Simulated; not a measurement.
**Al₄TlAs₆ (distorted or defective cell): density, localisation and related maps**

```
CELL_PARAMETERS angstrom
0.00000 0.00000 6.64117
6.06248 -3.50017 0.00000
0.00000 7.00035 0.00000
ATOMIC_POSITIONS crystal
Tl 0.99173 0.66667 0.66667
Al 0.00174 0.33333 0.00000
Al 0.50225 0.31456 0.32554
Al 0.50225 0.00779 0.65568
Al 0.50225 0.67765 0.01877
As 0.34026 0.00000 0.33333
As 0.41624 0.66667 0.66667
As 0.37501 0.33333 0.00000
As 0.87453 0.24499 0.29567
As 0.87453 0.03767 0.61599
As 0.87453 0.71735 0.08835
```

Spin-polarised.

Level of theory: DFT PBE, scalar-relativistic, plane waves, PAW.

The density is the valence pseudo-density of a PAW calculation; it isn't the true density close to the nuclei.

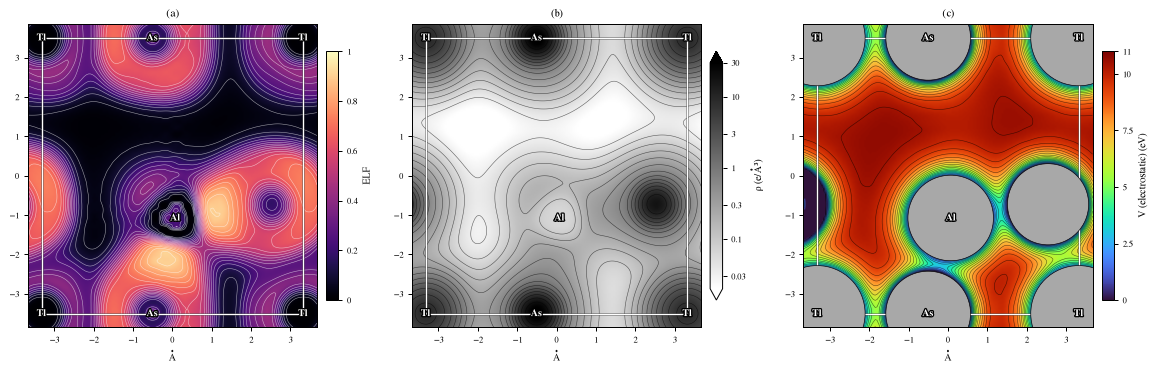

Figure 1. (a) ELF; (b) valence electron density; (c) electrostatic potential energy of an electron on the (010) plane of the calculation cell. Grey discs cover the atomic cores in the potential map.

Read the bonding off the picture.

Answer. The plane passes through Tl, Al and As nuclei. Atoms just off the plane (As, 0.3 Å away) can leave unmarked features too. Al–As (2.49 Å): ρ at the midpoint is about 0.45 e/Å³; the ELF is about 0.90 at the midpoint. Tl–As (2.82 Å): ρ is about 0.32 e/Å³ halfway; the ELF is about 0.45 at the midpoint and 0.30 at its lowest between the atoms. Between the atoms the lowest density in this plane is 0.01 e/Å³. Outside the cores the potential energy rises away from the atoms and is highest about 2.3 Å from the nearest atoms; its zero is arbitrary.

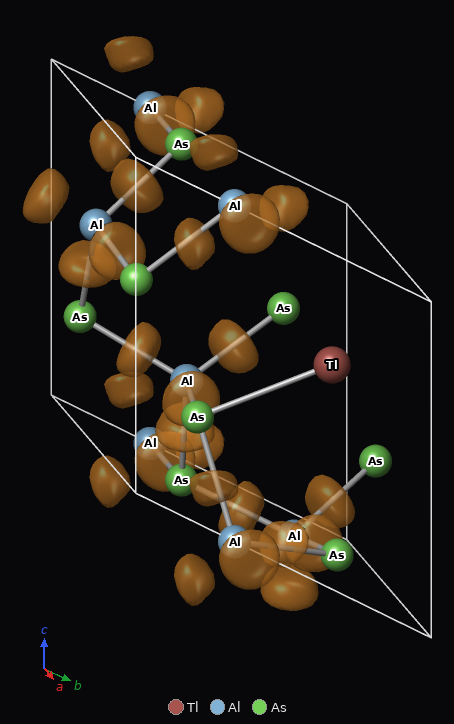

Figure 2. Isosurface of the electron localisation function at 0.8 (orange), seen at an oblique angle. Only the valence region is drawn (cores and ρ < 0.01 e/Å³ removed). Sticks mark near contacts.

Describe the localisation domains.

Answer. The surface consists of 16 regions between bonded Al–As atoms, counted in one cell of 11 atoms. Regions shared between cells count once. Along the contacts the grid gives the following. Al–As (2.48 Å): the ELF peaks at about 0.90 between the atoms.

Does the calculation make it a metal, or give it a gap?

Answer. It is metallic or semimetallic at this level of theory: no gap opens.

The PBE relaxation behind this (11 atoms in its input) took 43 s of wall time on 4 threads of Intel Xeon 6975P-C (Granite Rapids), with a peak memory of 0.87 GiB. The command was `dft run input.yaml --threads 4 --pin off --max-ram 10240MiB --backend cpu --events-out ev --progress --plain --runs-dir out`. The host was shared, so the time is rough. The program was a development build.
